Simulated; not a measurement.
# CeTe: which magnetic order is lowest

Aim: find out whether CeTe carries moments, and which collinear order costs least.

Method: PBE with U = 6 eV on Ce f; plane-wave spin-polarised DFT, collinear, default PAW files, self-consistent single point.

In doubt: a part-filled 4f shell, where there is one, can sit in one of many states, so energies may not be the lowest and differences between runs may mislead.

## Step 1: Set-up

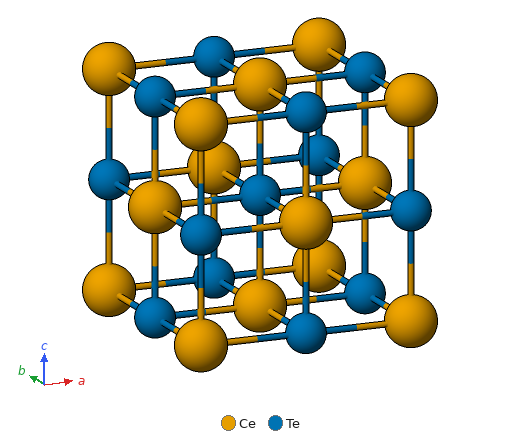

The starting structure, seen slightly off an axis (cerium orange, tellurium blue). This picture shows the conventional cell, with its axes. Some periodic images of atoms are drawn too.

## Step 2: Order 1, typed as ferro +

A self-consistent run from these starting moments shows which magnetic state they lead to.

All moments start parallel, the simplest order.

input.yaml

```yaml
crystal:
  lattice:
    - [0.0, 3.173, 3.173]
    - [3.173, 0.0, 3.173]
    - [3.173, 3.173, 0.0]
  atoms:
    - { symbol: Ce, position: [0.0, 0.0, 0.0], spin: 1.0 }
    - { symbol: Te, position: [0.5, 0.5, 0.5] }
magnetization:
  spin_polarized: true
kpoints:
  mp_grid: { grid: [8, 8, 8] }
hamiltonian:
  xc: pbe
  hubbard: { sites: [{ species: Ce, l: f, u_eff: 6.0 }] }
scf:
  occupations: { method: fermi_dirac, width: 0.05 }
  lower_state_search: "off"
checkpoint:
  write: ground.run
  compress: false
  write_wavefunctions: false
  write_every: 100000
```

The run is started by

```sh
$ dft run input.yaml --threads 2 --pin off --max-ram 5120MiB --backend cpu --events-out ev --progress --plain --runs-dir out
```

Numbers of over 12 decimals in the logs are rounded to 6 here.

Output:

```text
Ce: projections on atomic orbitals take those of the free atom [Kr 4d10] 4f1 5s2 5p6 5d1 6s2, of charge +0.00 (hamiltonian.pseudopotentials.projection_atoms); the dataset's partial waves leave at most 1.4e-5 of an orbital's norm unspanned inside its sphere
Te: projections on atomic orbitals take those of the free atom [Kr] 4d10 5s2 5p4, of charge +0.00 (hamiltonian.pseudopotentials.projection_atoms); the dataset's partial waves leave at most 7.8e-6 of an orbital's norm unspanned inside its sphere
band count auto-derived: 24, from the close of a first SCF at 19 (N_el = 28.0; filled up to band 14; 19 by the electrons, moments and atoms)
Engine: dft, aarch64-unknown-linux-gnu
Pseudopotentials: kind: paw
Pseudopotential: Ce, paw, valence charge 12, recommended cutoff 420 eV (normal), Ce.paw
Pseudopotential: Te, paw, valence charge 16, recommended cutoff 420 eV (normal), Te.paw
Functional definition: PBE
  parameter kappa = 0.804
  parameter beta = 0.066725
  exchange = pbe_x(kappa = kappa, mu = beta*pi^2/3)
  correlation = pbe_c(beta = beta)
Crystal: 2 atoms, lattice volume = 63.891 Å³
Basis set: ecut = 420 eV, 1243 PW (Γ)
Bands: 19, of which v1, the nominal top of the filled ones, is band 14 counted from 1 (13 counted from 0)
Symmetry: 48 space group operations
Space group: Fm-3m (ITA 225), of the structure as read, at distance tolerance 4.0e-5 Å
Magnetic group: BNS 225.116 (UNI 1618), of the structure as read, at distance tolerance 4.0e-5 Å
k-points: 29 of 512
Non-local potential: Ce, projectors of the file, l = 0: 3, l = 1: 2, l = 2: 2, l = 3: 3
Non-local potential: Te, projectors of the file, l = 0: 2, l = 1: 2, l = 2: 2, l = 3: 2
PAW form: soft (Blöchl's): semilocal exchange-correlation on the pseudo side does not see the compensation charge
PAW one-centre angular grid: Ce, 590 points (default); XC on 64 Gauss nodes
PAW one-centre angular grid: Te, 590 points (default); XC on 64 Gauss nodes
Initial density: superposition of atomic densities (chi_scale 0.1, normalization cell, long waves kept (reshape's long-wave potential 0.00 eV rms))
Starting moments: Σ|m| = 1 μB on 1 of 2 sites
Initial wavefunctions: pseudopotential atomic-orbital guess
Functional: x = pbe(κ = 0.804, μ = 0.219515), c = pbe(β = 0.066725)
SCF iter   1: F=—  HF=-13559.190056 eV  |F-HF|=—  |Δ(HF+E_count)|=         —  Δρ=8.83e-2 (↑8.83e-2 ↓8.35e-2)  dr2=1.02e1  dr2_m=1.61e-1  M=0.329 μB ∫|m|=0.346 μB  β_m=0.30  ethr=3.10e-3  ⟨swp⟩=5.9  Hψ=5724  notcnv=0
preconditioner: auto → Kerker (q_TF=auto, 2.378 Å⁻¹)  [metal: Δε(μ)=0.009 eV  Ē_g=7.196 eV  σ=0.050 eV  W_gap=0.04  n_scr=14 (ndim 8)  ℏωp=14.7 eV  f_vac=0.002  D(μ)=2.12/eV (n_scr^D=14)]
spin=Collinear: Kerker preconditioning applied to the charge; magnetization (m = ρ↑ − ρ↓) channel mixes plain (no charge-response kernel on spin).
SCF iter   2: F=—  HF=-13556.643920 eV  |F-HF|=—  |Δ(HF+E_count)|=    2.55e0  Δρ=6.08e-2 (↑6.08e-2 ↓6.00e-2)  dr2=4.83e0  dr2_m=7.58e-2  M=0.321 μB ∫|m|=0.340 μB  β_m=0.30  ethr=3.10e-3  ⟨swp⟩=5.3  Hψ=2997  notcnv=0  defer=4
SCF iter   3: F=—  HF=-13560.250087 eV  |F-HF|=—  |Δ(HF+E_count)|=    3.61e0  Δρ=2.85e-1 (↑2.85e-1 ↓2.45e-2)  dr2=5.96e1  dr2_m=1.10e1  M=2.762 μB ∫|m|=2.904 μB  β_m=1.00  ethr=3.10e-3  ⟨swp⟩=9.3  Hψ=6109  notcnv=1  defer=15
SCF iter   4: F=—  HF=-13559.149731 eV  |F-HF|=—  |Δ(HF+E_count)|=    1.10e0  Δρ=2.49e-1 (↑2.49e-1 ↓6.50e-2)  dr2=6.25e1  dr2_m=6.15e0  M=3.205 μB ∫|m|=3.373 μB  β_m=1.00  ethr=3.10e-3  ⟨swp⟩=4.3  Hψ=3074  notcnv=0  defer=3
SCF iter   5: F=—  HF=-13560.413458 eV  |F-HF|=—  |Δ(HF+E_count)|=    1.26e0  Δρ=2.19e-1 (↑2.19e-1 ↓7.09e-2)  dr2=5.48e1  dr2_m=4.28e0  M=3.134 μB ∫|m|=3.284 μB  β_m=1.00  ethr=3.10e-3  ⟨swp⟩=4.2  Hψ=3020  notcnv=0  defer=9
SCF iter   6: F=—  HF=-13580.416309 eV  |F-HF|=—  |Δ(HF+E_count)|=    2.00e1  Δρ=6.01e-1 (↑6.01e-1 ↓1.05e-1)  dr2=3.43e2  dr2_m=4.04e1  M=6.778 μB ∫|m|=6.778 μB  β_m=1.00  ethr=3.10e-3  ⟨swp⟩=5.9  Hψ=4353  notcnv=1  defer=29
SCF iter   7: F=—  HF=-13553.990211 eV  |F-HF|=—  |Δ(HF+E_count)|=    2.64e1  Δρ=1.67e-1 (↑1.67e-1 ↓7.94e-2)  dr2=3.51e1  dr2_m=2.99e0  M=3.043 μB ∫|m|=3.128 μB  β_m=0.30  ethr=3.10e-3  ⟨swp⟩=7.4  Hψ=4819  notcnv=0  defer=6
SCF iter   8: F=—  HF=-13551.908062 eV  |F-HF|=—  |Δ(HF+E_count)|=    2.08e0  Δρ=5.90e-2 (↑5.90e-2 ↓5.85e-2)  dr2=4.50e0  dr2_m=1.02e0  M=2.000 μB ∫|m|=2.221 μB  β_m=0.30  ethr=3.10e-3  ⟨swp⟩=5.2  Hψ=3552  notcnv=0  defer=45
SCF iter   9: F=—  HF=-13557.498877 eV  |F-HF|=—  |Δ(HF+E_count)|=    5.59e0  Δρ=1.74e-1 (↑1.74e-1 ↓5.76e-2)  dr2=3.38e1  dr2_m=2.80e0  M=2.920 μB ∫|m|=3.053 μB  β_m=1.00  ethr=3.10e-3  ⟨swp⟩=6.7  Hψ=3818  notcnv=0  defer=45
SCF iter  10: F=—  HF=-13552.972367 eV  |F-HF|=—  |Δ(HF+E_count)|=    4.53e0  Δρ=3.90e-2 (↑3.22e-2 ↓3.90e-2)  dr2=3.84e-1  dr2_m=5.78e-1  M=1.846 μB ∫|m|=1.923 μB  β_m=0.30  ethr=3.10e-3  ⟨swp⟩=7.0  Hψ=3977  notcnv=0  defer=43
[...]
spin-set hold released at iteration 19 (site moments' squared step at or under half its running peak, from the soft ceiling on): the magnetisation degrees of freedom join the quasi-Newton model from the next iteration; the mixer history was flushed
[...]
SCF iter  24: F=—  HF=-13555.897288 eV  |F-HF|=—  |Δ(HF+E_count)|=   5.38e-3  Δρ=1.72e-2 (↑1.72e-2 ↓1.81e-3)  dr2=1.90e-1  dr2_m=4.38e-2  M=1.293 μB ∫|m|=1.336 μB  β_m=0.77  ethr=4.18e-5  ⟨swp⟩=3.6  Hψ=1591  notcnv=0  defer=15
SCF iter  25: F=—  HF=-13555.888117 eV  |F-HF|=—  |Δ(HF+E_count)|=   9.17e-3  Δρ=1.07e-2 (↑1.07e-2 ↓1.32e-3)  dr2=7.17e-2  dr2_m=1.79e-2  M=1.262 μB ∫|m|=1.305 μB  β_m=0.42  ethr=4.18e-5  ⟨swp⟩=5.6  Hψ=2393  notcnv=0  defer=24
SCF iter  26: F=—  HF=-13555.884050 eV  |F-HF|=—  |Δ(HF+E_count)|=   4.07e-3  Δρ=6.15e-3 (↑6.15e-3 ↓9.28e-4)  dr2=2.37e-2  dr2_m=5.90e-3  M=1.244 μB ∫|m|=1.285 μB  β_m=0.39  ethr=4.18e-5  ⟨swp⟩=4.9  Hψ=1974  notcnv=0  defer=24
SCF iter  27: F=—  HF=-13555.882614 eV  |F-HF|=—  |Δ(HF+E_count)|=   1.44e-3  Δρ=2.67e-3 (↑2.67e-3 ↓5.30e-4)  dr2=4.42e-3  dr2_m=1.13e-3  M=1.231 μB ∫|m|=1.272 μB  β_m=0.68  ethr=4.18e-5  ⟨swp⟩=3.9  Hψ=1687  notcnv=0  defer=23
SCF iter  28: F=—  HF=-13555.882479 eV  |F-HF|=—  |Δ(HF+E_count)|=   1.35e-4  Δρ=1.87e-4 (↑1.87e-4 ↓1.19e-4)  dr2=1.75e-5  dr2_m=9.47e-6  M=1.226 μB ∫|m|=1.268 μB  β_m=0.84  ethr=1.58e-5  ⟨swp⟩=3.8  Hψ=1621  notcnv=0  defer=21
SCF iter  29: F=—  HF=-13555.882508 eV  |F-HF|=—  |Δ(HF+E_count)|=   2.90e-5  Δρ=1.57e-4 (↑1.57e-4 ↓4.17e-5)  dr2=1.72e-5  dr2_m=3.96e-6  M=1.229 μB ∫|m|=1.272 μB  β_m=0.92  ethr=6.26e-8  ⟨swp⟩=3.0  Hψ=1965  notcnv=0  defer=19
SCF iter  30: F=-13555.882509 eV  HF=-13555.882509 eV  |F-HF|=2.28e-8  |Δ(HF+E_count)|=   1.37e-6  Δρ=6.26e-6 (↑6.26e-6 ↓4.51e-6)  dr2=4.23e-8  dr2_m=8.90e-9  M=1.229 μB ∫|m|=1.272 μB  ethr=3.57e-10  ⟨swp⟩=9.4  Hψ=7574  notcnv=0
SCF 1, on 19 bands, converged in 30 iterations: F = -13555.882509 eV; the run's SCF on all bands comes behind
  greatest PAW one-centre occupation: 0.998 electrons in one spin orbital (limit 2), on the Te atom at site 1 (counted from 0), in its partial waves of l = 2
The result of the SCF on 19 bands, without forces or a stress, told ahead of the SCF on all bands, whose result is the run's:
SCF converged after 30 iterations
Magnetization: 1.2289 μB (14.6145 up, 13.3855 down)
Absolute magnetization: 1.2726 μB (∫|ρ↑−ρ↓|, with the PAW one-centre terms)
Spin contamination: 0.0385 ħ² per cell (⟨S²⟩ above its minimum at these occupations)
Per-site moments (μB) at R_I (Å): [(1.067677, 1.3088625), (-0.016650, 1.3088625)]
Free energy (F): -13555.882509 eV
Harris-Foulkes:  -13555.882509 eV  (|F-HF|=2.28e-8)
Internal energy: -13555.820518 eV  (E = F + TS)
E sigma→0 (E₀):  -13555.851514 eV
Entropy (-TS):   -0.061991 eV (-30.996 meV/atom)
Fermi energy:    12.371346 eV
--- Per-component energies (eV) ---
  E_band       = -257.878970
  E_kinetic    = 550.395548
  E_local      = -1665.692631  (includes V_loc(G=0)·N_el)
  E_nonlocal   = -348.947976
  E_hartree    = 951.677683
  E_xc         = -347.395689
  E_vxc        = -351.873736  (∫ρ·V_xc dr)
  E_hubbard    = 2.198475  (on-site DFT+U / exact-exchange correction)
  E_vhub       = 1.078989  (the Hubbard potential's part of the band-sum identity)
  E_paw        = -10142.603920  (= ΣΔE_a)
  E_vpaw       = -346.192548  (= ΣTr[D̂ρ^β])
  E_aug_tail   = -0.000230  (compensation charges beyond the density's cutoff)
  E_ewald      = -2555.451779
  E_smearing   = -0.061991  (= −TS)
  E_closure    = 0.000000  (closes the sum)
  Σ components = -13555.882509   (vs F -13555.882509, Δ=0.00e0)
--- Band table (eV; the first three rows and the last of 58) ---
  k-point 0 ↑: bands = [... 10 lower, 9.9729, 9.9729, 9.9729, 12.0838, 12.0838, 12.0838, 12.7158, 12.7158, ... 1 higher]
  k-point 1 ↑: bands = [... 10 lower, 9.2853, 9.5868, 9.5868, 12.0641, 12.2558, 12.2558, 12.5949, 12.5949, ... 1 higher]
  k-point 2 ↑: bands = [... 10 lower, 8.1089, 8.9388, 8.9388, 12.0988, 12.4242, 12.4242, 12.9385, 12.9385, ... 1 higher]
  k-point 28 ↓: bands = [... 10 lower, 8.2734, 8.7219, 8.7219, 13.2256, 13.2256, 14.7483, 15.1308, 15.2056, ... 1 higher]
Bands: 24, of which v1, the nominal top of the filled ones, is band 14 counted from 1 (13 counted from 0)
Initial density: handed on by an earlier stage of this run
Starting moments: Σ|m| = 1 μB on 1 of 2 sites; this step starts from the density that it was given
iter 1 solved again at ethr=2.07e-7 eV; its pass at ethr=3.10e-3 eV (dr2=5.79e-5 eV) is discarded
SCF iter   1: F=—  HF=-13555.882509 eV  |F-HF|=—  |Δ(HF+E_count)|=         —  Δρ=6.08e-6 (↑6.08e-6 ↓4.52e-6)  dr2=4.24e-8  dr2_m=8.53e-9  M=1.229 μB ∫|m|=1.272 μB  β_m=0.30  ethr=2.07e-7  ⟨swp⟩=3.2  Hψ=10711  notcnv=0
eigensolver tolerance schedule: the retry pair's looser diagonalisation over-reported the residual by 1366.48 of it (diagonalisation noise at 0.10 of the residual, at the tolerance the schedule requests for it); recorded, not acted on — ethr = c·dr2/N_el stays at c = 1.0e-1
preconditioner: auto → Kerker (q_TF=auto, 2.378 Å⁻¹)  [metal: Δε(μ)=0.012 eV  Ē_g=7.026 eV  σ=0.050 eV  W_gap=0.06  n_scr=14 (ndim 8)  ℏωp=14.7 eV  f_vac=0.002  D(μ)=7.93/eV (n_scr^D=112)]
spin=Collinear: Kerker preconditioning applied to the charge; magnetization (m = ρ↑ − ρ↓) channel mixes plain (no charge-response kernel on spin).
SCF iter   2: F=-13555.882509 eV  HF=-13555.882509 eV  |F-HF|=1.89e-8  |Δ(HF+E_count)|=   2.89e-8  Δρ=3.67e-6 (↑3.14e-6 ↓3.67e-6)  dr2=2.78e-8  dr2_m=2.26e-9  M=1.229 μB ∫|m|=1.272 μB  ethr=1.51e-10  ⟨swp⟩=6.2  Hψ=5618  notcnv=0
SCF 2 converged in 2 iterations: F = -13555.882509 eV  dr2 = 2.78e-8
SCF converged after 32 iterations (30 of them on 19 bands)
Magnetization: 1.2289 μB (14.6145 up, 13.3855 down)
Absolute magnetization: 1.2727 μB (∫|ρ↑−ρ↓|, with the PAW one-centre terms)
Spin contamination: 0.0385 ħ² per cell (⟨S²⟩ above its minimum at these occupations)
Per-site moments (μB) at R_I (Å): [(1.067703, 1.3088625), (-0.016657, 1.3088625)]
Free energy (F): -13555.882509 eV
Harris-Foulkes:  -13555.882509 eV  (|F-HF|=1.89e-8)
Internal energy: -13555.820518 eV  (E = F + TS)
E sigma→0 (E₀):  -13555.851513 eV
Entropy (-TS):   -0.061992 eV (-30.996 meV/atom)
Fermi energy:    12.371314 eV
--- Per-component energies (eV) ---
  E_band       = -257.879248
  E_kinetic    = 550.395689
  E_local      = -1665.694873  (includes V_loc(G=0)·N_el)
  E_nonlocal   = -348.946239
  E_hartree    = 951.678583
  E_xc         = -347.395589
  E_vxc        = -351.873594  (∫ρ·V_xc dr)
  E_hubbard    = 2.198497  (on-site DFT+U / exact-exchange correction)
  E_vhub       = 1.079055  (the Hubbard potential's part of the band-sum identity)
  E_paw        = -10142.604577  (= ΣΔE_a)
  E_vpaw       = -346.193534  (= ΣTr[D̂ρ^β])
  E_aug_tail   = -0.000230  (compensation charges beyond the density's cutoff)
  E_ewald      = -2555.451779
  E_smearing   = -0.061992  (= −TS)
  E_closure    = -0.000000  (closes the sum)
  Σ components = -13555.882509   (vs F -13555.882509, Δ=0.00e0)
--- Band table (eV; the first three rows and the last of 58) ---
  k-point 0 ↑: bands = [... 10 lower, 9.9729, 9.9729, 9.9729, 12.0837, 12.0837, 12.0837, 12.7158, 12.7158, ... 6 higher]
  k-point 1 ↑: bands = [... 10 lower, 9.2853, 9.5869, 9.5869, 12.0641, 12.2557, 12.2557, 12.5949, 12.5949, ... 6 higher]
  k-point 2 ↑: bands = [... 10 lower, 8.1089, 8.9388, 8.9388, 12.0988, 12.4241, 12.4241, 12.9384, 12.9384, ... 6 higher]
  k-point 28 ↓: bands = [... 10 lower, 8.2734, 8.7219, 8.7219, 13.2256, 13.2256, 14.7483, 15.1308, 15.2055, ... 6 higher]
Occupation matrices written to <dir>
```

Run time: 9.6 s. Hardware: 2 threads of Arm Neoverse V2, shared host; peak memory 0.39 GiB; 18 s of CPU time.

The column dr2 measures how far the density is from self-consistency, as an energy; F and HF (Harris–Foulkes) agree once it is small.

Site moment by atom:

| atom | site moment (μB) |
| --- | --- |
| Ce1 | 1.07 |
| Te2 | -0.02 |

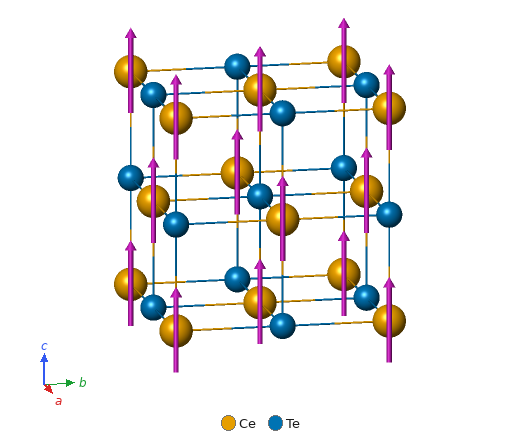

Site moment as arrows, the longest 1.07 μB. Up and down stand for the sign. Arrows give size and sign along the axis of quantisation, drawn up and down the page. Some periodic images of atoms are drawn too.

The run ends ferromagnetic, with moments up to 1.07 μB.

## Step 3: Run 2 (antiferro q=(0,1/2,1/2) +−)

Wavevectors q are in fractions of the reciprocal vectors of the first cell as typed.

Opposed moments come next; the k mesh has the same density, so that energies compare.

The cell is doubled to 4 atoms to hold this order.

input.yaml, the sections that differ from step 2:

```yaml
crystal:
  lattice:
    - [0.0, 3.173, 3.173]
    - [6.346, 0.0, 6.346]
    - [6.346, 3.173, 3.173]
  atoms:
    - { symbol: Ce, position: [0.0, 0.0, 0.0], spin: 1.0 }
    - { symbol: Ce, position: [0.0, 0.5, 0.0], spin: -1.0 }
    - { symbol: Te, position: [0.5, 0.0, 0.5] }
    - { symbol: Te, position: [0.5, 0.5, 0.5] }
kpoints:
  mp_grid: { grid: [8, 4, 8] }
# magnetization, hamiltonian, scf, checkpoint: as in step 2
```

Output:

```text
[...]
Crystal: 4 atoms, lattice volume = 127.782 Å³
Basis set: ecut = 420 eV, 2477 PW (Γ)
Bands: 35, of which v1, the nominal top of the filled ones, is band 28 counted from 1 (27 counted from 0)
Symmetry: 16 space group operations
[...]
k-points: 39 of 256
[...]
Starting moments: Σ|m| = 2 μB on 2 of 4 sites
Starting magnetic order: antiferromagnet; a translation exchanges its spin sublattices: spin-degenerate at every k-point
[...]
SCF iter   1: F=—  HF=-27118.305166 eV  |F-HF|=—  |Δ(HF+E_count)|=         —  Δρ=8.58e-2 (↑8.58e-2 ↓8.58e-2)  dr2=2.04e1  dr2_m=3.35e-1  M=0.000 μB ∫|m|=0.506 μB  β_m=0.30  ethr=3.10e-3  ⟨swp⟩=9.2  Hψ=7247  notcnv=0
[...]
SCF iter  15: F=—  HF=-27114.545124 eV  |F-HF|=—  |Δ(HF+E_count)|=   3.85e-1  Δρ=3.29e-3 (↑3.29e-3 ↓3.29e-3)  dr2=2.81e-2  dr2_m=3.10e-3  M=0.000 μB ∫|m|=2.260 μB  β_m=0.30  ethr=2.65e-5  ⟨swp⟩=7.5  Hψ=3344  notcnv=0  defer=14
[...]
spin-set hold released at iteration 15 (site moments contracting): the magnetisation degrees of freedom join the quasi-Newton model from the next iteration; the mixer history was flushed
SCF iter  16: F=—  HF=-27114.774399 eV  |F-HF|=—  |Δ(HF+E_count)|=   2.29e-1  Δρ=2.14e-3 (↑2.14e-3 ↓2.14e-3)  dr2=4.97e-3  dr2_m=3.01e-3  M=0.000 μB ∫|m|=2.207 μB  β_m=0.65  ethr=2.65e-5  ⟨swp⟩=5.8  Hψ=2945  notcnv=0  defer=15
[...]
SCF iter  22: F=-27115.039830 eV  HF=-27115.039830 eV  |F-HF|=1.38e-10  |Δ(HF+E_count)|=   3.10e-8  Δρ=1.75e-6 (↑1.75e-6 ↓1.75e-6)  dr2=1.35e-8  dr2_m=8.42e-10  M=0.000 μB ∫|m|=2.115 μB  ethr=1.79e-10  ⟨swp⟩=15.4  Hψ=10283  notcnv=0
SCF 1, on 35 bands, converged in 22 iterations: F = -27115.039830 eV; the run's SCF on all bands comes behind
[...]
SCF converged after 22 iterations
Magnetization: 0.0000 μB (28.0000 up, 28.0000 down)
Absolute magnetization: 2.1129 μB (∫|ρ↑−ρ↓|, with the PAW one-centre terms)
[...]
Per-site moments (μB) at R_I (Å): [(0.999721, 1.3088625), (-0.999721, 1.3088625), (-0.00100575, 1.3088625), (0.00100575, 1.3088625)]
Free energy (F): -27115.039830 eV
[...]
Internal energy: -27115.011828 eV  (E = F + TS)
E sigma→0 (E₀):  -27115.025829 eV
Entropy (-TS):   -0.028002 eV (-7.000 meV/atom)
Fermi energy:    12.442761 eV
[...]
--- Band table (eV; the first three rows and the last of 78) ---
  k-point 0 ↑: bands = [... 24 lower, 10.2137, 10.2137, 10.5279, 10.7374, 12.1109, 12.2346, 12.2346, 12.7429, ... 3 higher]
  k-point 1 ↑: bands = [... 24 lower, 9.5162, 9.7309, 10.1325, 11.0729, 12.3303, 12.4642, 12.4690, 13.3856, ... 3 higher]
  k-point 2 ↑: bands = [... 24 lower, 8.8768, 9.0030, 9.3554, 12.0374, 12.7068, 12.9999, 13.0395, 14.1035, ... 3 higher]
  k-point 38 ↓: bands = [... 24 lower, 8.6773, 8.6773, 8.7625, 13.1347, 13.1347, 13.2047, 13.2047, 14.1619, ... 3 higher]
Of that result alone: the search or the solves at the SCF's close seem to have found levels that the self-consistency loop had missed (the run counts 4). By its estimate they hold under 1e-12 electrons; where the run keeps them, the occupations were computed again with them
Bands: 47, of which v1, the nominal top of the filled ones, is band 28 counted from 1 (27 counted from 0)
[...]
SCF iter   2: F=-27115.039830 eV  HF=-27115.039830 eV  |F-HF|=2.11e-10  |Δ(HF+E_count)|=   2.87e-8  Δρ=1.41e-6 (↑1.41e-6 ↓1.41e-6)  dr2=9.57e-9  dr2_m=4.68e-10  M=0.000 μB ∫|m|=2.115 μB  ethr=2.40e-11  ⟨swp⟩=8.2  Hψ=8156  notcnv=0
SCF 2 converged in 2 iterations: F = -27115.039830 eV  dr2 = 9.57e-9
SCF converged after 24 iterations (22 of them on 35 bands)
Magnetization: 0.0000 μB (28.0000 up, 28.0000 down)
Absolute magnetization: 2.1129 μB (∫|ρ↑−ρ↓|, with the PAW one-centre terms)
[...]
Per-site moments (μB) at R_I (Å): [(0.999722, 1.3088625), (-0.999722, 1.3088625), (-0.00100549, 1.3088625), (0.00100549, 1.3088625)]
Free energy (F): -27115.039830 eV
[...]
Internal energy: -27115.011828 eV  (E = F + TS)
E sigma→0 (E₀):  -27115.025829 eV
Entropy (-TS):   -0.028002 eV (-7.000 meV/atom)
Fermi energy:    12.442755 eV
[...]
--- Band table (eV; the first three rows and the last of 78) ---
  k-point 0 ↑: bands = [... 24 lower, 10.2137, 10.2137, 10.5279, 10.7374, 12.1109, 12.2346, 12.2346, 12.7429, ... 15 higher]
  k-point 1 ↑: bands = [... 24 lower, 9.5162, 9.7309, 10.1324, 11.0729, 12.3303, 12.4642, 12.4690, 13.3856, ... 15 higher]
  k-point 2 ↑: bands = [... 24 lower, 8.8767, 9.0030, 9.3554, 12.0374, 12.7068, 12.9999, 13.0395, 14.1035, ... 15 higher]
  k-point 38 ↓: bands = [... 24 lower, 8.6773, 8.6773, 8.7625, 13.1347, 13.1347, 13.2047, 13.2047, 14.1619, ... 15 higher]
Occupation matrices written to <dir>
```

Wall time 20 s (2 threads); peak memory 0.73 GiB.

(Continued in part 2 of 2.)

[Logs and program files are shortened in this print: banners, set-up blocks, solver, clock and traceback lines can be left out without a mark of their own.]

[Logs are printed without paths, hosts, clocks, repeated set-up lines and the standing remarks that a program may print on its own settings, such as how far it seeks lower states.]

[Hosts, paths, dates, database ids (printed as entryN), source tags and the programs' standing remarks are cut or masked in the printed files.]

[Where a cell is said to come from a database of computed structures, the database is the Materials Project.]
